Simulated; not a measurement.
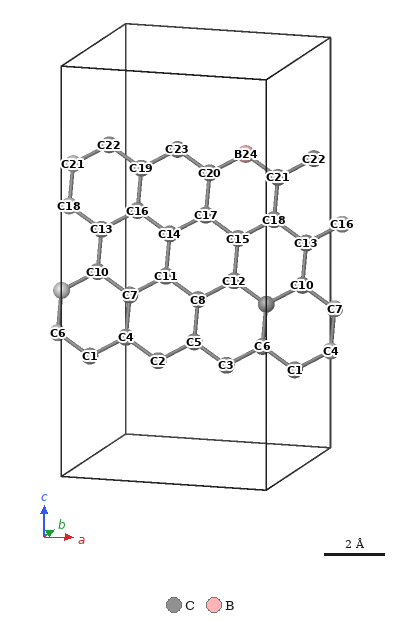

The starting structure (ball-and-stick view of the cell of the calculation, with the vacuum cut short, seen slightly off an axis; neighbours outside the cell are drawn fainter; atoms are numbered from 1 in the order of the input). An atom can appear more than once, as a periodic image. Near neighbours in the periodic cell (some may lie outside the picture): C has 2 C at 1.42 Å; C has 3 C at 1.42 Å; C has 1 B at 1.42 Å and 2 C at 1.42 Å; B has 2 C at 1.42 Å.

## Geometry relaxation of BC23 (part 1 of 3)

- system: BC23 (slab, 24 atoms in the cell)
- method: DFT PBEsol, scalar-relativistic, plane waves, PAW, no spin polarisation

The structure derives from a Materials Project entry. The input holds or restrains some coordinates. Forces given for the steps count only the free coordinates. It belongs to a series of runs on one base structure; here: B in place of C, atoms relaxed. Figures and captions count atoms from 1; the log counts them from 0 in places.

### Input file
```yaml
crystal:
  lattice:
    - [7.36851048, 0.0, 0.0]
    - [-1.22808508, 8.78520362, 0.0]
    - [0.0, 0.0, 26.8793819664]
  atoms:
    - { symbol: C, position: [0.0130275267, 0.07816516, 0.3720323634] }
    - { symbol: C, position: [0.34636086, 0.07816516, 0.3720323634] }
    - { symbol: C, position: [0.6796941933, 0.07816516, 0.3720323634] }
    - { symbol: C, position: [0.1829510767, 0.09770645, 0.3976258944] }
    - { symbol: C, position: [0.51628441, 0.09770645, 0.3976258944] }
    - { symbol: C, position: [0.8496177433, 0.09770645, 0.3976258944] }
    - { symbol: C, position: [0.1894648367, 0.13678904, 0.4488129472] }
    - { symbol: C, position: [0.52279817, 0.13678904, 0.4488129472] }
    - { symbol: C, position: [0.8561315033, 0.13678904, 0.4488129472] }
    - { symbol: C, position: [0.0260550567, 0.15633033, 0.474406469] }
    - { symbol: C, position: [0.35938839, 0.15633033, 0.474406469] }
    - { symbol: C, position: [0.6927217233, 0.15633033, 0.474406469] }
    - { symbol: C, position: [0.0325688167, 0.19541291, 0.525593531] }
    - { symbol: C, position: [0.36590215, 0.19541291, 0.525593531] }
    - { symbol: C, position: [0.6992354833, 0.19541291, 0.525593531] }
    - { symbol: C, position: [0.2024923667, 0.2149542, 0.5511870528] }
    - { symbol: C, position: [0.5358257, 0.2149542, 0.5511870528] }
    - { symbol: C, position: [0.8691590333, 0.2149542, 0.5511870528] }
    - { symbol: C, position: [0.20900613, 0.25403678, 0.6023741056] }
    - { symbol: C, position: [0.5423394633, 0.25403678, 0.6023741056] }
    - { symbol: C, position: [0.8756727967, 0.25403678, 0.6023741056] }
    - { symbol: C, position: [0.0455963467, 0.27357807, 0.6279676366] }
    - { symbol: C, position: [0.37892968, 0.27357807, 0.6279676366] }
    - { symbol: B, position: [0.7122630133, 0.27357807, 0.6279676366] }
basis:
  ecutwfc: 600.0
  fft_grid_basis: typed
kpoints:
  mp_grid: { grid: [4, 3, 1] }
hamiltonian:
  xc: pbesol
  pseudopotentials: { kind: paw }
scf:
  occupations: { method: gaussian, width: 0.1 }
output:
  forces: true
  eigenvalues: true
efield:
  axis: 3
  dipole_correction: true
  ramp_width: 0.04
relax:
  adjacent_minimum: "off"
  f_tol: 0.04
  max_steps: 40
  constraints: [{ sites: [0, 1, 2, 3, 4, 5, 6, 7, 8, 9, 10, 11] }]
```

Run on 4 threads of Arm Neoverse N1, 98 GiB of memory available, shared host.

Launched with:
```bash
dft run input.yaml --threads 4 --pin off --max-ram 8847MiB --backend cpu --events-out ev --progress --plain --runs-dir out
```

### Output
```
Engine: dft, aarch64-unknown-linux-gnu
Pseudopotentials: kind: paw
Pseudopotential: C, paw, valence charge 4, recommended cutoff 420 eV (normal), C.paw
Pseudopotential: B, paw, valence charge 3, recommended cutoff 420 eV (normal), B.paw
Functional definition: PBEsol
  exchange = pbesol_x
  correlation = pbesol_c
Crystal: 24 atoms, lattice volume = 1740.006 Å³
Basis set: ecut = 600 eV, 58195 PW (Γ), exchange–correlation on 120×144×432 points (8 copies of the dense FFT grid, shifted against one another)
Bands: 72, of which v1, the nominal top of the filled ones, is band 48 counted from 1 (47 counted from 0)
Symmetry: 1 space group operations
Space group: P1 (ITA 1), of the structure as read, at distance tolerance 1.2e-4 Å
k-points: 7 of 12 (time reversal used)
Non-local potential: C, projectors of the file, l = 0: 2, l = 1: 2, l = 2: 1
Non-local potential: B, projectors of the file, l = 0: 2, l = 1: 2, l = 2: 1
PAW form: soft (Blöchl's): semilocal exchange-correlation on the pseudo side does not see the compensation charge
PAW frozen core: C, regenerated for the run's functional, and the local potential with it (the file was generated under x = pbe(κ = 0.804, μ = 0.2195149727645171), c = pbe(β = 0.06672455060314922))
PAW frozen core: B, regenerated for the run's functional, and the local potential with it (the file was generated under x = pbe(κ = 0.804, μ = 0.2195149727645171), c = pbe(β = 0.06672455060314922))
PAW one-centre angular grid: C, 110 points (default); XC on 64 Gauss nodes
PAW one-centre angular grid: B, 110 points (default); XC on 64 Gauss nodes
Initial density: superposition of atomic densities (neutral atoms: chi_scale 0, normalization atom), corrected by the library's trained network
Initial wavefunctions: pseudopotential atomic-orbital guess
Functional: x = pbesol(κ = 0.804, μ = 0.12345679012345678), c = pbesol(β = 0.046)
SCF iter   1: F=—  HF=-5806.263155 eV  |F-HF|=—  |Δ(HF+E_count)|=         —  Δρ=1.14e-2  dr2=2.95e0  ethr=1.77e-3  p=0.321 e·Å  D=3.33e-2 V/Å  ΔV_dip=-0.90 eV  dr2_dipole=2.94e-3  V_vac-E_F(+/−)=5.71/6.61 eV  ⟨swp⟩=15.7  Hψ=3571  notcnv=0  defer=81
efield: sawtooth ramp at fractional position 0.9800 (placed from the atoms, in the widest stretch of the axis that holds none; the zero of the levels goes with the place), width 0.0400; the density the first Hamiltonian is built on has a dipole p = 0.321 e·Å; the dipole correction subtracts the counter field D = 3.33e-2 V/Å, which shifts the + side's vacuum level by -0.90 eV against the − side's; the planar-averaged density in the ramp window peaks in size at 2.1e-6 e/Å³
preconditioner: auto → LDOS  [metal: Δε(μ)=0.051 eV  Ē_g=12.518 eV  σ=0.100 eV  W_gap=0.28  n_scr=134 (ndim 8)  ℏωp=8.7 eV  f_vac=0.795  D(μ)=15.80/eV (n_scr^D=70)  β→1.0]
SCF iter   2: F=—  HF=-5805.989588 eV  |F-HF|=—  |Δ(HF+E_count)|=   2.74e-1  Δρ=6.63e-3  dr2=1.34e0  ethr=1.77e-3  p=0.355 e·Å  D=3.70e-2 V/Å  ΔV_dip=-0.99 eV  dr2_dipole=2.46e-2  V_vac-E_F(+/−)=5.38/6.37 eV  ⟨swp⟩=3.1  Hψ=919  notcnv=0  defer=109
SCF iter   3: F=—  HF=-5805.890520 eV  |F-HF|=—  |Δ(HF+E_count)|=   9.91e-2  Δρ=4.40e-3  dr2=6.89e-1  ethr=1.41e-3  p=0.309 e·Å  D=3.21e-2 V/Å  ΔV_dip=-0.86 eV  dr2_dipole=2.21e-2  V_vac-E_F(+/−)=5.41/6.27 eV  ⟨swp⟩=2.3  Hψ=508  notcnv=0  defer=109
SCF iter   4: F=—  HF=-5805.851984 eV  |F-HF|=—  |Δ(HF+E_count)|=   3.85e-2  Δρ=2.48e-3  dr2=2.04e-1  ethr=7.25e-4  p=0.315 e·Å  D=3.27e-2 V/Å  ΔV_dip=-0.88 eV  dr2_dipole=5.11e-3  V_vac-E_F(+/−)=5.29/6.17 eV  ⟨swp⟩=1.9  Hψ=407  notcnv=0  defer=109
SCF iter   5: F=—  HF=-5805.843886 eV  |F-HF|=—  |Δ(HF+E_count)|=   8.10e-3  Δρ=1.80e-3  dr2=2.38e-1  ethr=2.15e-4  p=0.307 e·Å  D=3.19e-2 V/Å  ΔV_dip=-0.86 eV  dr2_dipole=4.44e-2  V_vac-E_F(+/−)=5.22/6.07 eV  ⟨swp⟩=1.9  Hψ=506  notcnv=0  defer=109
SCF iter   6: F=—  HF=-5805.838545 eV  |F-HF|=—  |Δ(HF+E_count)|=   5.34e-3  Δρ=1.40e-3  dr2=1.02e-1  ethr=2.15e-4  p=0.296 e·Å  D=3.07e-2 V/Å  ΔV_dip=-0.83 eV  dr2_dipole=7.87e-3  V_vac-E_F(+/−)=5.21/6.04 eV  ⟨swp⟩=1.1  Hψ=477  notcnv=0  defer=109
SCF iter   7: F=—  HF=-5805.832583 eV  |F-HF|=—  |Δ(HF+E_count)|=   5.96e-3  Δρ=6.92e-4  dr2=3.17e-2  ethr=1.08e-4  p=0.276 e·Å  D=2.87e-2 V/Å  ΔV_dip=-0.77 eV  dr2_dipole=6.95e-3  V_vac-E_F(+/−)=5.28/6.06 eV  ⟨swp⟩=2.0  Hψ=408  notcnv=0  defer=109
SCF iter   8: F=—  HF=-5805.832184 eV  |F-HF|=—  |Δ(HF+E_count)|=   3.99e-4  Δρ=3.12e-4  dr2=6.86e-3  ethr=3.33e-5  p=0.280 e·Å  D=2.91e-2 V/Å  ΔV_dip=-0.78 eV  dr2_dipole=1.62e-3  V_vac-E_F(+/−)=5.27/6.05 eV  ⟨swp⟩=1.1  Hψ=409  notcnv=0  defer=109
SCF iter   9: F=—  HF=-5805.832076 eV  |F-HF|=—  |Δ(HF+E_count)|=   1.08e-4  Δρ=1.10e-4  dr2=5.61e-4  ethr=7.22e-6  p=0.284 e·Å  D=2.95e-2 V/Å  ΔV_dip=-0.79 eV  dr2_dipole=9.74e-5  V_vac-E_F(+/−)=5.27/6.06 eV  ⟨swp⟩=1.0  Hψ=393  notcnv=0  defer=109
SCF iter  10: F=—  HF=-5805.832078 eV  |F-HF|=—  |Δ(HF+E_count)|=   2.20e-6  Δρ=4.51e-5  dr2=6.37e-5  ethr=5.91e-7  p=0.285 e·Å  D=2.97e-2 V/Å  ΔV_dip=-0.80 eV  dr2_dipole=3.87e-6  V_vac-E_F(+/−)=5.27/6.07 eV  ⟨swp⟩=2.6  Hψ=694  notcnv=0  defer=109
SCF iter  11: F=-5805.832073 eV  HF=-5805.832085 eV  |F-HF|=1.27e-5  |Δ(HF+E_count)|=   7.32e-6  Δρ=2.41e-5  dr2=2.06e-5  ethr=4.21e-8  p=0.286 e·Å  D=2.97e-2 V/Å  ΔV_dip=-0.80 eV  dr2_dipole=2.62e-6  V_vac-E_F(+/−)=5.28/6.07 eV  ⟨swp⟩=25.4  Hψ=3884  notcnv=0
SCF 1 converged in 11 iterations: F = -5805.832073 eV  dr2 = 2.06e-5
  greatest PAW one-centre occupation: 0.697 electrons in one spin orbital (limit 2), on the C atom at site 2 (counted from 0), in its partial waves of l = 0
relax step   1: F+E_penalty+E_count = -5805.83207264 eV  Δ(F+E_penalty+E_count) = +0.000e0 eV  max|allowed force component| = 3.927e0 eV/Å  Δτ_max = 0.0000 Å  (11 SCF iters, dr2 threshold 4.00e-5 eV, accepted)
Initial density: handed on by an earlier stage of this run
Initial wavefunctions: those handed on with the density
iter 1 solved again at ethr=3.64e-4 eV; its pass at ethr=3.10e-3 eV (dr2=3.46e-1 eV) is discarded
SCF iter   1: F=—  HF=-5806.365820 eV  |F-HF|=—  |Δ(HF+E_count)|=         —  Δρ=3.27e-3  dr2=3.36e-1  ethr=3.64e-4  p=0.286 e·Å  D=2.97e-2 V/Å  ΔV_dip=-0.80 eV  dr2_dipole=3.95e-3  V_vac-E_F(+/−)=5.27/6.07 eV  ⟨swp⟩=1.1  Hψ=1468  notcnv=0  defer=109
efield: sawtooth ramp at fractional position 0.9800 (handed on by an earlier solve), width 0.0400; the density the first Hamiltonian is built on has a dipole p = 0.286 e·Å; the dipole correction subtracts the counter field D = 2.97e-2 V/Å, which shifts the + side's vacuum level by -0.80 eV against the − side's; the planar-averaged density in the ramp window peaks in size at 4.1e-8 e/Å³
preconditioner: auto → LDOS  [metal: Δε(μ)=0.048 eV  Ē_g=12.518 eV  σ=0.100 eV  W_gap=0.26  n_scr=134 (ndim 8)  ℏωp=8.7 eV  f_vac=0.809  D(μ)=18.38/eV (n_scr^D=74)  β→1.0]
SCF iter   2: F=—  HF=-5806.304608 eV  |F-HF|=—  |Δ(HF+E_count)|=   6.12e-2  Δρ=1.98e-3  dr2=2.66e-1  ethr=3.54e-4  p=0.319 e·Å  D=3.31e-2 V/Å  ΔV_dip=-0.89 eV  dr2_dipole=6.36e-2  V_vac-E_F(+/−)=5.18/6.07 eV  ⟨swp⟩=2.0  Hψ=689  notcnv=0  defer=109
SCF iter   3: F=—  HF=-5806.297687 eV  |F-HF|=—  |Δ(HF+E_count)|=   6.92e-3  Δρ=1.13e-3  dr2=4.69e-2  ethr=2.80e-4  p=0.326 e·Å  D=3.39e-2 V/Å  ΔV_dip=-0.91 eV  dr2_dipole=4.41e-3  V_vac-E_F(+/−)=5.17/6.08 eV  ⟨swp⟩=1.1  Hψ=396  notcnv=0  defer=109
SCF iter   4: F=—  HF=-5806.297411 eV  |F-HF|=—  |Δ(HF+E_count)|=   2.76e-4  Δρ=9.42e-4  dr2=5.21e-2  ethr=4.93e-5  p=0.331 e·Å  D=3.44e-2 V/Å  ΔV_dip=-0.93 eV  dr2_dipole=9.37e-3  V_vac-E_F(+/−)=5.16/6.08 eV  ⟨swp⟩=1.1  Hψ=505  notcnv=0  defer=109
SCF iter   5: F=—  HF=-5806.296825 eV  |F-HF|=—  |Δ(HF+E_count)|=   5.86e-4  Δρ=7.78e-4  dr2=2.60e-2  ethr=4.93e-5  p=0.333 e·Å  D=3.46e-2 V/Å  ΔV_dip=-0.93 eV  dr2_dipole=4.45e-3  V_vac-E_F(+/−)=5.15/6.08 eV  ⟨swp⟩=1.1  Hψ=396  notcnv=0  defer=109
SCF iter   6: F=—  HF=-5806.295198 eV  |F-HF|=—  |Δ(HF+E_count)|=   1.63e-3  Δρ=2.20e-4  dr2=1.41e-3  ethr=2.74e-5  p=0.334 e·Å  D=3.47e-2 V/Å  ΔV_dip=-0.93 eV  dr2_dipole=6.38e-5  V_vac-E_F(+/−)=5.14/6.08 eV  ⟨swp⟩=2.0  Hψ=635  notcnv=0  defer=109
SCF iter   7: F=—  HF=-5806.295011 eV  |F-HF|=—  |Δ(HF+E_count)|=   1.87e-4  Δρ=1.34e-4  dr2=5.26e-4  ethr=1.49e-6  p=0.333 e·Å  D=3.46e-2 V/Å  ΔV_dip=-0.93 eV  dr2_dipole=4.16e-5  V_vac-E_F(+/−)=5.15/6.08 eV  ⟨swp⟩=2.0  Hψ=698  notcnv=0  defer=109
SCF iter   8: F=—  HF=-5806.295009 eV  |F-HF|=—  |Δ(HF+E_count)|=   1.56e-6  Δρ=6.38e-5  dr2=1.04e-4  ethr=5.54e-7  p=0.332 e·Å  D=3.45e-2 V/Å  ΔV_dip=-0.93 eV  dr2_dipole=7.92e-6  V_vac-E_F(+/−)=5.15/6.08 eV  ⟨swp⟩=2.0  Hψ=729  notcnv=0  defer=109
SCF iter   9: F=-5806.295030 eV  HF=-5806.295042 eV  |F-HF|=1.16e-5  |Δ(HF+E_count)|=   3.25e-5  Δρ=3.30e-5  dr2=2.95e-5  ethr=1.05e-7  p=0.332 e·Å  D=3.45e-2 V/Å  ΔV_dip=-0.93 eV  dr2_dipole=9.94e-7  V_vac-E_F(+/−)=5.15/6.08 eV  ⟨swp⟩=16.4  Hψ=3174  notcnv=0
SCF 2 converged in 9 iterations: F = -5806.295030 eV  dr2 = 2.95e-5
  greatest PAW one-centre occupation: 0.696 electrons in one spin orbital (limit 2), on the C atom at site 0 (counted from 0), in its partial waves of l = 0
relax step   2: F+E_penalty+E_count = -5806.29503038 eV  Δ(F+E_penalty+E_count) = -4.630e-1 eV  max|allowed force component| = 2.012e0 eV/Å  Δτ_max = 0.0564 Å  (9 SCF iters, dr2 threshold 1.00e-4 eV, accepted)
iter 1 solved again at ethr=5.16e-4 eV; its pass at ethr=3.10e-3 eV (dr2=4.91e-1 eV) is discarded
SCF iter   1: F=—  HF=-5806.644173 eV  |F-HF|=—  |Δ(HF+E_count)|=         —  Δρ=4.47e-3  dr2=4.55e-1  ethr=5.16e-4  p=0.332 e·Å  D=3.45e-2 V/Å  ΔV_dip=-0.93 eV  dr2_dipole=1.65e-3  V_vac-E_F(+/−)=5.15/6.08 eV  ⟨swp⟩=1.0  Hψ=1819  notcnv=0  defer=101
efield: sawtooth ramp at fractional position 0.9800 (handed on by an earlier solve), width 0.0400; the density the first Hamiltonian is built on has a dipole p = 0.332 e·Å; the dipole correction subtracts the counter field D = 3.45e-2 V/Å, which shifts the + side's vacuum level by -0.93 eV against the − side's; the planar-averaged density in the ramp window peaks in size at 1.2e-7 e/Å³
preconditioner: auto → LDOS  [metal: Δε(μ)=0.045 eV  Ē_g=12.613 eV  σ=0.100 eV  W_gap=0.25  n_scr=134 (ndim 8)  ℏωp=8.7 eV  f_vac=0.810  D(μ)=16.37/eV (n_scr^D=70)  β→1.0]
SCF iter   2: F=—  HF=-5806.594517 eV  |F-HF|=—  |Δ(HF+E_count)|=   4.97e-2  Δρ=2.86e-3  dr2=3.65e-1  ethr=4.79e-4  p=0.356 e·Å  D=3.70e-2 V/Å  ΔV_dip=-0.99 eV  dr2_dipole=6.59e-2  V_vac-E_F(+/−)=5.07/6.06 eV  ⟨swp⟩=3.0  Hψ=735  notcnv=0  defer=101
SCF iter   3: F=—  HF=-5806.574900 eV  |F-HF|=—  |Δ(HF+E_count)|=   1.96e-2  Δρ=1.22e-3  dr2=5.37e-2  ethr=3.85e-4  p=0.357 e·Å  D=3.71e-2 V/Å  ΔV_dip=-1.00 eV  dr2_dipole=6.32e-3  V_vac-E_F(+/−)=5.08/6.08 eV  ⟨swp⟩=2.0  Hψ=481  notcnv=0  defer=104
SCF iter   4: F=—  HF=-5806.574194 eV  |F-HF|=—  |Δ(HF+E_count)|=   7.06e-4  Δρ=8.46e-4  dr2=2.89e-2  ethr=5.66e-5  p=0.355 e·Å  D=3.69e-2 V/Å  ΔV_dip=-0.99 eV  dr2_dipole=2.54e-3  V_vac-E_F(+/−)=5.09/6.08 eV  ⟨swp⟩=1.1  Hψ=474  notcnv=0  defer=109
SCF iter   5: F=—  HF=-5806.572138 eV  |F-HF|=—  |Δ(HF+E_count)|=   2.06e-3  Δρ=6.27e-4  dr2=1.52e-2  ethr=3.05e-5  p=0.360 e·Å  D=3.74e-2 V/Å  ΔV_dip=-1.01 eV  dr2_dipole=1.99e-3  V_vac-E_F(+/−)=5.07/6.08 eV  ⟨swp⟩=3.0  Hψ=691  notcnv=0  defer=109
SCF iter   6: F=—  HF=-5806.570822 eV  |F-HF|=—  |Δ(HF+E_count)|=   1.32e-3  Δρ=2.44e-4  dr2=1.42e-3  ethr=1.60e-5  p=0.361 e·Å  D=3.76e-2 V/Å  ΔV_dip=-1.01 eV  dr2_dipole=9.07e-7  V_vac-E_F(+/−)=5.07/6.08 eV  ⟨swp⟩=2.0  Hψ=795  notcnv=0  defer=109
SCF iter   7: F=—  HF=-5806.570650 eV  |F-HF|=—  |Δ(HF+E_count)|=   1.72e-4  Δρ=1.55e-4  dr2=7.62e-4  ethr=1.49e-6  p=0.362 e·Å  D=3.76e-2 V/Å  ΔV_dip=-1.01 eV  dr2_dipole=8.24e-5  V_vac-E_F(+/−)=5.06/6.08 eV  ⟨swp⟩=2.0  Hψ=642  notcnv=0  defer=109
SCF iter   8: F=—  HF=-5806.570685 eV  |F-HF|=—  |Δ(HF+E_count)|=   3.47e-5  Δρ=9.01e-5  dr2=2.42e-4  ethr=8.02e-7  p=0.362 e·Å  D=3.76e-2 V/Å  ΔV_dip=-1.01 eV  dr2_dipole=2.42e-5  V_vac-E_F(+/−)=5.06/6.08 eV  ⟨swp⟩=3.0  Hψ=766  notcnv=0  defer=109
SCF iter   9: F=-5806.570681 eV  HF=-5806.570724 eV  |F-HF|=4.24e-5  |Δ(HF+E_count)|=   3.86e-5  Δρ=5.38e-5  dr2=8.09e-5  ethr=1.05e-7  p=0.362 e·Å  D=3.76e-2 V/Å  ΔV_dip=-1.01 eV  dr2_dipole=6.99e-6  V_vac-E_F(+/−)=5.07/6.08 eV  ⟨swp⟩=17.0  Hψ=3101  notcnv=0
SCF 3 converged in 9 iterations: F = -5806.570681 eV  dr2 = 8.09e-5
  greatest PAW one-centre occupation: 0.705 electrons in one spin orbital (limit 2), on the C atom at site 21 (counted from 0), in its partial waves of l = 0
relax step   3: F+E_penalty+E_count = -5806.57068128 eV  Δ(F+E_penalty+E_count) = -2.757e-1 eV  max|allowed force component| = 1.472e0 eV/Å  Δτ_max = 0.1296 Å  (9 SCF iters, dr2 threshold 1.00e-4 eV, accepted)
```

The PBEsol relaxation behind this (24 atoms in its input) took 9.5 min on 4 threads of Arm Neoverse N1. The machine was shared, and the program was a development build.
